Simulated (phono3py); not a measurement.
# Lattice thermal conductivity of CdS from first principles

Greenockite (CdS), hexagonal, space group P6₃mc (No. 186), with a = 4.074 Å and c = 6.638 Å. LDA force constants from the unnamed code, conductivity by phono3py; third-order terms from a 3 × 3 × 2 supercell, between atoms up to 4.9 Å apart, 15 × 15 × 7 phonon wavevectors.

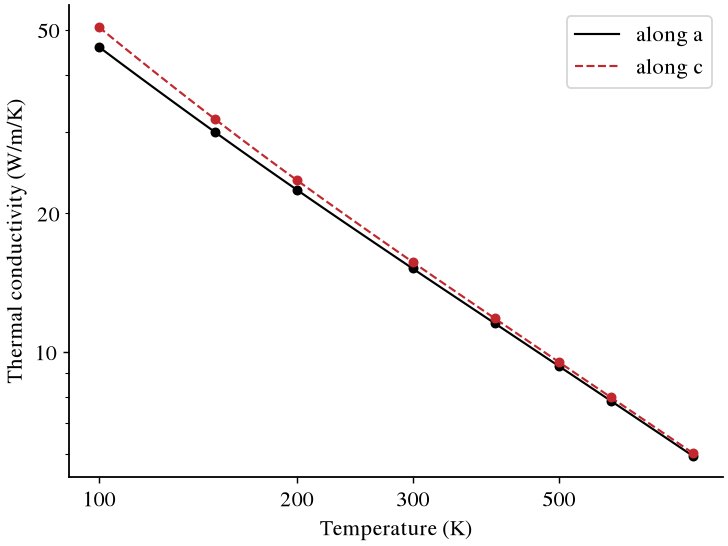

At 300 K the lattice conducts 15 W/m/K along a and 16 W/m/K along c. From 300 K up the conductivity along a falls as T to the power −0.95, close to the 1/T that scattering between three phonons gives. Three-phonon scattering and scattering by natural isotopes are included in the relaxation-time approximation, which counts normal processes as resistive and so tends to lie low. Four-phonon processes, which would lower the values, aren't included, nor are surfaces and defects, which limit real samples at low temperature.

Values given without a source come from calculations.

Run time: 14 s on 8 threads of Arm Neoverse V1, shared host (phono3py, three-phonon scattering from given force constants, LDA, CdS, 4 atoms in the unit cell, supercell 3×3×2, third-order supercell 3×3×2, dense mesh 15×15×7). The earlier runs whose files it reads are not counted.
